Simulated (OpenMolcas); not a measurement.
**Multiconfigurational calculation, with input and output: Co⁴⁺**

Co⁴⁺, among 4 point charges of −1.2 e at 1.95 Å, square (D4h), whose field is part of the energies. Computed at this level: state-averaged SS-CASPT2, IPEA shift 0.25, imaginary shift 0.1 hartree, closed shells 3s 3p correlated, active space 5 electrons in the shell 3d, basis ANO-RCC-VTZP, DKH2 scalar Hamiltonian, spin-orbit coupling by RASSI with atomic mean-field integrals (OpenMolcas).

### Input file
```
&GATEWAY
Coord
1

Co 0.0 0.0 0.0
Basis=ANO-RCC-VTZP
Group=XYZ
NoMove
AngMom=0.0 0.0 0.0
AMFI
XField
2 Angstrom 0
1.950000 0.000000 0.000000 -1.200000
0.000000 1.950000 0.000000 -1.200000
&SEWARD
&RASSCF
FileOrb=start.orb
Symmetry=1
Spin=6
nActEl=5 0 0
Inactive=3 6
Ras2=5 0
CIRoot=1 1 1
SDav=1
CIMx=300
Iter=120 100
PrWF=0.3
OrbListing=Nothing
MaxOrb=0
>>> COPY $Project.JobIph JOB001
&RASSCF
FileOrb=start.orb
Symmetry=1
Spin=4
nActEl=5 0 0
Inactive=3 6
Ras2=5 0
CIRoot=24 24 1
SDav=24
CIMx=300
Iter=120 100
PrWF=0.3
OrbListing=Nothing
MaxOrb=0
>>> COPY $Project.JobIph JOB002
&RASSCF
FileOrb=start.orb
Symmetry=1
Spin=2
nActEl=5 0 0
Inactive=3 6
Ras2=5 0
CIRoot=75 75 1
SDav=75
CIMx=300
Iter=120 100
PrWF=0.3
OrbListing=Nothing
MaxOrb=0
>>> COPY $Project.JobIph JOB003
&RASSI
NrOfJobIphs=3 1 24 75
1
1 2 3 4 5 6 7 8 9 10 11 12 13 14 15 16 17 18 19 20 21 22 23 24
1 2 3 4 5 6 7 8 9 10 11 12 13 14 15 16 17 18 19 20 21 22 23 24 25 26 27
28 29 30 31 32 33 34 35 36 37 38 39 40 41 42 43 44 45 46 47 48 49 50 51
52 53 54 55 56 57 58 59 60 61 62 63 64 65 66 67 68 69 70 71 72 73 74 75
IphNames
JOB001
JOB002
JOB003
EJob
SpinOrbit
DIPRint=1.0
SOCoupling=1000.0
Subsets=2
Property=9
'ANGMOM' 1 'ANGMOM' 2 'ANGMOM' 3 'MLTPL  1' 1 'MLTPL  1' 2 'MLTPL  1' 3
'AMFI' 1 'AMFI' 2 'AMFI' 3
SOProperty=3
'ANGMOM' 1 'ANGMOM' 2 'ANGMOM' 3
>>> COPY JOB001 $Project.JobIph
&CASPT2
Multistate=1 1
Frozen=2 3
IPEA=0.25
Imaginary=0.1
MaxIter=60
WThr=0.0 0.3 0.05
PrWF=0.5
NoMix
>>> COPY JOB002 $Project.JobIph
&CASPT2
Multistate=24 1 2 3 4 5 6 7 8 9 10 11 12 13 14 15 16 17 18 19 20 21 22
23 24
NoMult
Frozen=2 3
IPEA=0.25
Imaginary=0.1
MaxIter=60
WThr=0.0 0.3 0.05
PrWF=0.5
NoMix
>>> COPY JOB003 $Project.JobIph
&CASPT2
Multistate=75 1 2 3 4 5 6 7 8 9 10 11 12 13 14 15 16 17 18 19 20 21 22
23 24 25 26 27 28 29 30 31 32 33 34 35 36 37 38 39 40 41 42 43 44 45 46
47 48 49 50 51 52 53 54 55 56 57 58 59 60 61 62 63 64 65 66 67 68 69 70
71 72 73 74 75
NoMult
Frozen=2 3
IPEA=0.25
Imaginary=0.1
MaxIter=60
WThr=0.0 0.3 0.05
PrWF=0.5
NoMix
```

The file start.orb holds starting orbitals from an earlier step. A driver script formed the levels outside the program, from RASSI's spin-orbit matrix and the CASPT2 energies (for multi-state variants, the effective Hamiltonian), averaged over the components of each term or state. The log and the time are those of the CASPT2 step.

Command:
```bash
OMP_NUM_THREADS=1 MOLCAS_MEM=1689 MOLCAS_PROJECT=a pymolcas a.inp > a.log  # once for each step of the input, in one work folder
```

### Log (extracts)
```
--- CASPT2 ---
Orbital specifications:
      -----------------------

      Symmetry species                           1   2
                                                ag  au
      Frozen orbitals                            2   3
      Inactive orbitals                          1   3
      Active orbitals                            5   0
      Secondary orbitals                        22  23
      Deleted orbitals                           0   0
      Number of basis functions                 30  29
Type of calculation                        SS-CASPT2
      Fock operator                              state-specific
      IPEA shift                                 0.25
      Real shift                                 0.00
      Imaginary shift                            0.10
      The input orbitals will be transformed to quasi-canonical
Reference energy:       -1393.2532293191
      E2 (Non-variational):      -0.3339681831
      Shift correction:          -0.0000464677
      E2 (Variational):          -0.3340146507
      Total energy:           -1393.5872439699
      Residual norm:              0.0000002753
      Reference weight:           0.96615
      Contributions to the CASPT2 correlation energy
      Active & Virtual Only:         -0.0592411135
      One Inactive Excited:          -0.1767545556
      Two Inactive Excited:          -0.0979725140
::    CASPT2 Root  1     Total energy:  -1393.58724397
--- CASPT2 ---
Orbital specifications:
      -----------------------

      Symmetry species                           1   2
                                                ag  au
      Frozen orbitals                            2   3
      Inactive orbitals                          1   3
      Active orbitals                            5   0
      Secondary orbitals                        22  23
      Deleted orbitals                           0   0
      Number of basis functions                 30  29
Type of calculation                        SS-CASPT2
      Fock operator                              state-specific
      IPEA shift                                 0.25
      Real shift                                 0.00
      Imaginary shift                            0.10
      The input orbitals will be transformed to quasi-canonical
Reference energy:       -1393.0628329049
      E2 (Non-variational):      -0.3500571974
      Shift correction:          -0.0000531329
      E2 (Variational):          -0.3501103304
      Total energy:           -1393.4129432352
      Residual norm:              0.0000005819
      Reference weight:           0.96356
      Contributions to the CASPT2 correlation energy
      Active & Virtual Only:         -0.0671495240
      One Inactive Excited:          -0.1857044620
      Two Inactive Excited:          -0.0972032114
Reference energy:       -1393.0628329049
      E2 (Non-variational):      -0.3500571965
      Shift correction:          -0.0000531329
      E2 (Variational):          -0.3501103295
      Total energy:           -1393.4129432343
      Residual norm:              0.0000005819
      Reference weight:           0.96356
      Contributions to the CASPT2 correlation energy
      Active & Virtual Only:         -0.0671495224
      One Inactive Excited:          -0.1857044623
      Two Inactive Excited:          -0.0972032118
::    CASPT2 Root  1     Total energy:  -1393.41294324
::    CASPT2 Root  2     Total energy:  -1393.41294323
::    CASPT2 Root  3     Total energy:  -1393.41279941
::    CASPT2 Root  4     Total energy:  -1393.41182803
::    CASPT2 Root  5     Total energy:  -1393.41117798
::    CASPT2 Root  6     Total energy:  -1393.41117798
::    CASPT2 Root  7     Total energy:  -1393.41011393
::    CASPT2 Root  8     Total energy:  -1393.40907161
::    CASPT2 Root  9     Total energy:  -1393.40808553
::    CASPT2 Root 10     Total energy:  -1393.39602904
::    CASPT2 Root 11     Total energy:  -1393.39602904
::    CASPT2 Root 12     Total energy:  -1393.38566135
::    CASPT2 Root 13     Total energy:  -1393.37975874
::    CASPT2 Root 14     Total energy:  -1393.37856215
::    CASPT2 Root 15     Total energy:  -1393.37192431
::    CASPT2 Root 16     Total energy:  -1393.36691607
::    CASPT2 Root 17     Total energy:  -1393.36691608
::    CASPT2 Root 18     Total energy:  -1393.29631841
::    CASPT2 Root 19     Total energy:  -1393.29362598
::    CASPT2 Root 20     Total energy:  -1393.29362597
::    CASPT2 Root 21     Total energy:  -1393.28988133
::    CASPT2 Root 22     Total energy:  -1393.28904029
::    CASPT2 Root 23     Total energy:  -1393.28904029
::    CASPT2 Root 24     Total energy:  -1393.28444547
--- CASPT2 ---
Orbital specifications:
      -----------------------

      Symmetry species                           1   2
                                                ag  au
      Frozen orbitals                            2   3
      Inactive orbitals                          1   3
      Active orbitals                            5   0
      Secondary orbitals                        22  23
      Deleted orbitals                           0   0
      Number of basis functions                 30  29
Type of calculation                        SS-CASPT2
      Fock operator                              state-specific
      IPEA shift                                 0.25
      Real shift                                 0.00
      Imaginary shift                            0.10
      The input orbitals will be transformed to quasi-canonical
Reference energy:       -1392.9800097926
      E2 (Non-variational):      -0.3500000037
      Shift correction:          -0.0000514549
      E2 (Variational):          -0.3500514586
      Total energy:           -1393.3300612512
      Residual norm:              0.0000003011
      Reference weight:           0.96402
      Contributions to the CASPT2 correlation energy
      Active & Virtual Only:         -0.0653565546
      One Inactive Excited:          -0.1950551842
      Two Inactive Excited:          -0.0895882648
Reference energy:       -1392.9797965237
      E2 (Non-variational):      -0.3502484160
      Shift correction:          -0.0000518849
      E2 (Variational):          -0.3503003009
      Total energy:           -1393.3300968245
      Residual norm:              0.0000003185
      Reference weight:           0.96391
      Contributions to the CASPT2 correlation energy
      Active & Virtual Only:         -0.0654355134
      One Inactive Excited:          -0.1952263191
      Two Inactive Excited:          -0.0895865835
::    CASPT2 Root  1     Total energy:  -1393.33006125
::    CASPT2 Root  2     Total energy:  -1393.33009682
::    CASPT2 Root  3     Total energy:  -1393.33009683
::    CASPT2 Root  4     Total energy:  -1393.32957602
::    CASPT2 Root  5     Total energy:  -1393.32943310
::    CASPT2 Root  6     Total energy:  -1393.32920897
::    CASPT2 Root  7     Total energy:  -1393.32953320
::    CASPT2 Root  8     Total energy:  -1393.32953320
::    CASPT2 Root  9     Total energy:  -1393.32869453
::    CASPT2 Root 10     Total energy:  -1393.32856659
::    CASPT2 Root 11     Total energy:  -1393.32856659
::    CASPT2 Root 12     Total energy:  -1393.32935922
::    CASPT2 Root 13     Total energy:  -1393.32901262
::    CASPT2 Root 14     Total energy:  -1393.31307574
::    CASPT2 Root 15     Total energy:  -1393.30994120
::    CASPT2 Root 16     Total energy:  -1393.30994120
::    CASPT2 Root 17     Total energy:  -1393.30874744
::    CASPT2 Root 18     Total energy:  -1393.31080784
::    CASPT2 Root 19     Total energy:  -1393.30179132
::    CASPT2 Root 20     Total energy:  -1393.30388695
::    CASPT2 Root 21     Total energy:  -1393.30388695
::    CASPT2 Root 22     Total energy:  -1393.29991313
::    CASPT2 Root 23     Total energy:  -1393.29991313
::    CASPT2 Root 24     Total energy:  -1393.29679774
::    CASPT2 Root 25     Total energy:  -1393.29118360
::    CASPT2 Root 26     Total energy:  -1393.28633893
::    CASPT2 Root 27     Total energy:  -1393.28631120
::    CASPT2 Root 28     Total energy:  -1393.28675502
::    CASPT2 Root 29     Total energy:  -1393.28675502
::    CASPT2 Root 30     Total energy:  -1393.28607715
```

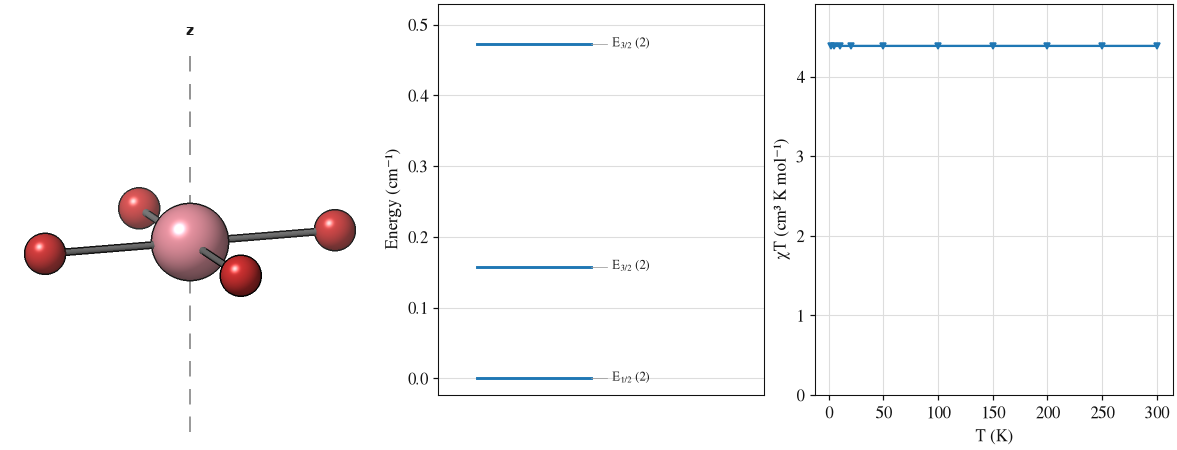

Figure 1. Co⁴⁺ (3d⁵) among 4 point charges of −1.2 e at 1.95 Å, arranged as: square (D4h), with its levels and susceptibility. Labels give the representation in O, Td, D4 or D3 as the site allows (double group for half-integer spin) where it could be assigned and, in brackets, the degeneracy; spin-free states, where drawn, share the zero of the spin-orbit levels. Powder susceptibility by Van Vleck's formula. The ground level is E₁/₂, a Kramers doublet, 100 % from states of spin multiplicity 6. Its principal g values are 2.00, 6.01 and 6.01, easy-plane. The next level lies at 0.16 cm⁻¹ (E₃/₂). χT is 4.38 cm³ K mol⁻¹ at 2 K and 4.38 at 300 K, an effective moment of 5.92 μB.

### Results in brief

- outcome: converged
- energy of the lowest spin-free term: −1393.58724 hartree
- energy of the lowest spin-orbit level: −1393.58751 hartree
- CASPT2 correlation energy: −0.3340 hartree
- largest spread among components of a term: 0.0 cm⁻¹
- lowest reference weight: 0.955
- hardware: 1 thread of Intel Xeon (Sapphire Rapids), 176 GiB of memory available, shared host
- wall time: 19 s

### Notes

Caveats: point charges lack covalency, field too small at true ligand charges; small active space favours high spin, ground spin may be wrong.
